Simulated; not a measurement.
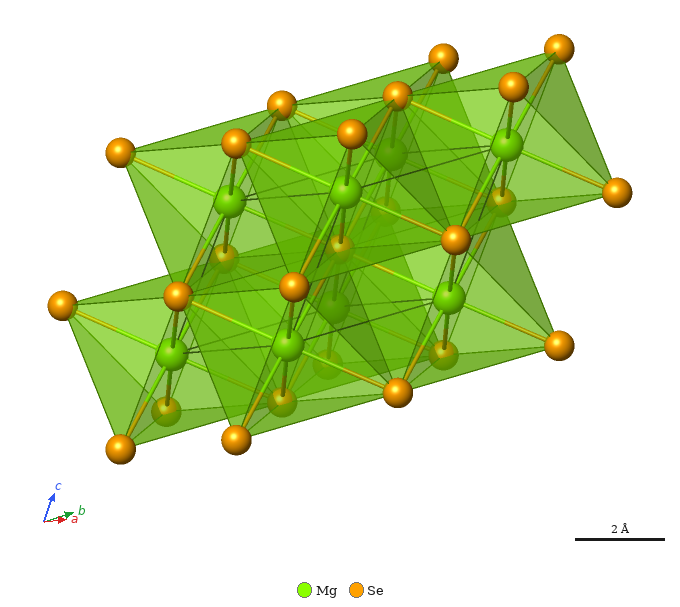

The structure as given in the input (polyhedral view of the cell of the calculation, seen at an oblique angle; polyhedra are completed across the faces of the cell).

# MgSe: single-point calculation

- system: MgSe (2 atoms in the cell)
- method: DFT, r2SCAN, PAW with the program's default frozen-core files, scalar-relativistic; levels at fixed fractional wave vectors of a strained or displaced cell, no spin polarisation

The structure derives from an entry of the Crystallography Open Database. It belongs to a series of runs on one base structure; here: atom 1 moved by [-0.01, -0.01, -0.01] Å, PAW files.

Input
```yaml
crystal:
  lattice:
    - [0.0, 2.73610559625, 2.73610559625]
    - [2.73610559625, 0.0, 2.73610559625]
    - [2.73610559625, 2.73610559625, 0.0]
  atoms:
    - { symbol: Mg, position: [-0.001827414851, -0.001827414851, -0.001827414851] }
    - { symbol: Se, position: [0.5, 0.5, 0.5] }
kpoints:
  mp_grid: { grid: [8, 8, 8] }
scf:
  occupations: { method: fixed }
  convergence: { dr2_threshold: 1.0e-10 }
hamiltonian:
  xc: r2scan
  pseudopotentials: { kind: paw }
output:
  forces: true
  stress: true
  eigenstates:
    kpoints:
      - [0.0, 0.0, 0.0]
      - [0.0, -0.5, -0.5]
      - [-0.5, 0.0, -0.5]
      - [-0.5, -0.5, 0.0]
      - [-0.5, 0.0, 0.0]
      - [0.0, -0.5, 0.0]
      - [0.0, 0.0, -0.5]
      - [-0.5, -0.5, -0.5]
  eigenvalues: true
```

Hardware: 1 thread of Intel Xeon (Sapphire Rapids), 64 GiB of memory available, shared host.

Launched with:
```bash
dft run input.yaml --threads 1 --pin off --max-ram 3072MiB --backend cpu --events-out ev --progress --plain --runs-dir out
```

The program's output
```
Engine: dft, x86_64-unknown-linux-gnu
Pseudopotentials: kind: paw
Pseudopotential: Mg, paw, valence charge 10, recommended cutoff 500 eV (meta_gga), Mg.paw
Pseudopotential: Se, paw, valence charge 16, recommended cutoff 500 eV (meta_gga), Se.paw
Functional definition: r2SCAN
  parameter k0 = 0.174
  parameter k1 = 0.065
  parameter a1 = 4.9479
  exchange = r2scan_x(k0 = k0, k1 = k1, a1 = a1)
  correlation = r2scan_c
Crystal: 2 atoms, lattice volume = 40.966 Å³
Basis set: ecut = 500 eV, 1037 PW (Γ), exchange–correlation on 120×120×120 points (64 copies of the dense FFT grid, shifted against one another)
Bands: 17, of which v1, the nominal top of the filled ones, is band 13 counted from 1 (12 counted from 0)
Symmetry: 6 space group operations
Space group: R3m (ITA 160), of the structure as read, at distance tolerance 3.4e-5 Å
k-points: 65 of 512 (time reversal used)
Non-local potential: Mg, projectors of the file, l = 0: 3, l = 1: 2, l = 2: 1
Non-local potential: Se, projectors of the file, l = 0: 2, l = 1: 2, l = 2: 3, l = 3: 1
PAW form: soft (Blöchl's): semilocal exchange-correlation on the pseudo side does not see the compensation charge
PAW frozen core: Mg, regenerated for the run's functional (the file was generated under x = pbe(κ = 0.804, μ = 0.2195149727645171), c = pbe(β = 0.06672455060314922))
PAW frozen core: Se, regenerated for the run's functional (the file was generated under x = pbe(κ = 0.804, μ = 0.2195149727645171), c = pbe(β = 0.06672455060314922))
PAW one-centre angular grid: Mg, 302 points (default); XC on 224 Gauss nodes
PAW one-centre angular grid: Se, 590 points (default); XC on 160 Gauss nodes
Initial density: superposition of atomic densities (neutral atoms: chi_scale 0, normalization atom), corrected by the library's trained network
Initial wavefunctions: pseudopotential atomic-orbital guess
Functional: x = r2scan, c = r2scan; τ floored in thin density (d = 2e-4 eV/Å³)
SCF iter   1: F=—  HF=-7407.416828 eV  |F-HF|=—  |Δ(HF+E_count)|=         —  Δρ=6.53e-3  dr2=1.23e-2  dr2_τ=7.28e-3  ethr=1.77e-3  ⟨swp⟩=4.9  Hψ=4807  notcnv=0  defer=117
preconditioner: auto → none  [insulator: Δε(μ)=2.463 eV  Ē_g=12.087 eV  n_scr=14 (ndim 8)  ℏωp=16.4 eV  f_vac=0.000  ε∞_Penn≈2.8]
SCF iter   2: F=—  HF=-7407.455058 eV  |F-HF|=—  |Δ(HF+E_count)|=   3.82e-2  Δρ=2.39e-3  dr2=1.73e-3  dr2_τ=7.76e-5  ethr=4.74e-5  ⟨swp⟩=2.2  Hψ=2622  notcnv=0  defer=120
SCF iter   3: F=—  HF=-7407.455415 eV  |F-HF|=—  |Δ(HF+E_count)|=   3.57e-4  Δρ=6.08e-4  dr2=1.02e-4  dr2_τ=4.12e-6  ethr=6.66e-6  ⟨swp⟩=3.0  Hψ=2088  notcnv=0  defer=122
SCF iter   4: F=—  HF=-7407.455447 eV  |F-HF|=—  |Δ(HF+E_count)|=   3.21e-5  Δρ=1.29e-4  dr2=4.22e-6  dr2_τ=1.13e-7  ethr=3.90e-7  ⟨swp⟩=2.0  Hψ=1436  notcnv=0  defer=122
SCF iter   5: F=—  HF=-7407.455449 eV  |F-HF|=—  |Δ(HF+E_count)|=   1.67e-6  Δρ=2.19e-5  dr2=3.39e-7  dr2_τ=1.51e-8  ethr=1.62e-8  ⟨swp⟩=2.0  Hψ=1311  notcnv=0  defer=1
SCF iter   6: F=—  HF=-7407.455447 eV  |F-HF|=—  |Δ(HF+E_count)|=   1.40e-6  Δρ=5.79e-6  dr2=9.78e-9  dr2_τ=5.32e-10  ethr=1.30e-9  ⟨swp⟩=2.2  Hψ=1473  notcnv=0
SCF iter   7: F=—  HF=-7407.455447 eV  |F-HF|=—  |Δ(HF+E_count)|=   1.33e-8  Δρ=1.48e-6  dr2=1.22e-9  dr2_τ=3.12e-11  ethr=3.76e-11  ⟨swp⟩=2.0  Hψ=1950  notcnv=0
SCF iter   8: F=-7407.455447 eV  HF=-7407.455447 eV  |F-HF|=3.18e-11  |Δ(HF+E_count)|=  6.00e-11  Δρ=3.62e-7  dr2=7.38e-11  dr2_τ=4.88e-13  ethr=1.00e-12  ⟨swp⟩=4.3  Hψ=5196  notcnv=0
SCF 1 converged in 8 iterations: F = -7407.455447 eV  dr2 = 7.38e-11
  greatest PAW one-centre occupation: 1.000 electrons in one spin orbital (limit 2), on the Mg atom at site 0 (counted from 0), in its partial waves of l = 0
```

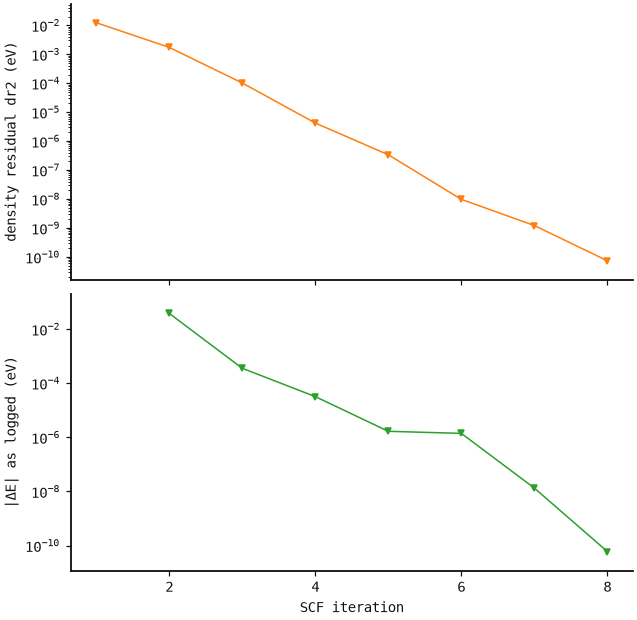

Convergence of the self-consistent field: density residual dr2 and size of the energy change against the SCF iteration. The residual falls at every step.

```
NSCF: frozen V_eff on 8 k-points
SCF converged after 8 iterations
Free energy (F): -7407.455447 eV
Harris-Foulkes:  -7407.455447 eV  (|F-HF|=3.18e-11)
Internal energy: -7407.455447 eV  (E = F + TS)
E sigma→0 (E₀):  -7407.455447 eV
Fermi energy:    7.362168 eV
--- Per-component energies (eV) ---
  E_band       = -731.332741
  E_kinetic    = 196.878627
  E_local      = -3842.682148  (includes V_loc(G=0)·N_el)
  E_nonlocal   = -500.839378
  E_hartree    = 1695.662247
  E_xc         = -127.225386
  E_vxc        = -147.341757  (∫ρ·V_xc dr)
  E_paw        = -2221.177498  (= ΣΔE_a)
  E_vpaw       = 163.637935  (= ΣTr[D̂ρ^β])
  E_aug_tail   = -0.000209  (compensation charges beyond the density's cutoff)
  E_vtau       = 7.689596  (kinetic-family band-sum trace: ∫τ·v_τ [+ j·A + Jᵃ·Aᵃ] dr)
  E_ewald      = -2606.280723
  E_core_change = -1.790978  (= ΣΔE_core)
  E_smearing   = -0.000000  (= −TS)
  E_closure    = 0.000000  (closes the sum)
  Σ components = -7407.455447   (vs F -7407.455447, Δ=0.00e0)
--- Forces (eV/Å), atoms counted from 1 ---
  atom   1  Mg     0.02276985     0.02276985     0.02276985
  atom   2  Se    -0.02275975    -0.02275975    -0.02275975
  max |Σ_I F_I| component: 1.01e-5 eV/Å
--- Stress (GPa, compression-positive) ---
        0.005813      -0.000864      -0.000864
       -0.000864       0.005813      -0.000864
       -0.000864      -0.000864       0.005813
  P = ⅓ Tr σ = 0.0058 GPa (0.058 kbar)
--- Band table (eV; the first three rows and the last of 65) ---
  k-point 0: bands = ["-70.8740", "-39.4850", "-39.4850", "-39.4777", "-39.4777", "-39.4777", "-35.9718", "-35.9718", "-35.9718", "-5.9608", "7.3617", "7.3617", "7.3622", "10.8011", "15.3922", "15.3922", "15.3924"]
  k-point 1: bands = ["-70.8740", "-39.4850", "-39.4850", "-39.4777", "-39.4777", "-39.4777", "-35.9722", "-35.9718", "-35.9718", "-5.8251", "6.2264", "7.2590", "7.2594", "11.6923", "15.1118", "15.6279", "15.6282"]
  k-point 2: bands = ["-70.8740", "-39.4851", "-39.4851", "-39.4776", "-39.4775", "-39.4775", "-35.9734", "-35.9718", "-35.9718", "-5.4624", "4.4254", "7.0349", "7.0354", "12.2177", "15.0728", "15.0729", "15.8843"]
  k-point 64: bands = ["-70.8739", "-39.4852", "-39.4852", "-39.4775", "-39.4773", "-39.4773", "-35.9751", "-35.9717", "-35.9717", "-4.8237", "2.4564", "6.7622", "6.7622", "11.8789", "14.0852", "14.0852", "16.9733"]
```

Key numbers

| quantity | value |
| --- | --- |
| outcome | converged |
| space group (tolerance 0.01 Å) | R3m (160) |
| electrons treated | 26 |
| free energy | −7407.4554 eV |
| Fermi energy | 7.362 eV |
| gap on the k-point mesh | 2.48 eV |
| pressure | 0.01 GPa |
| largest force (length of the vector) | 0.039 eV/Å |
| wall time | 7.3 s |
| peak memory | 0.52 GiB |
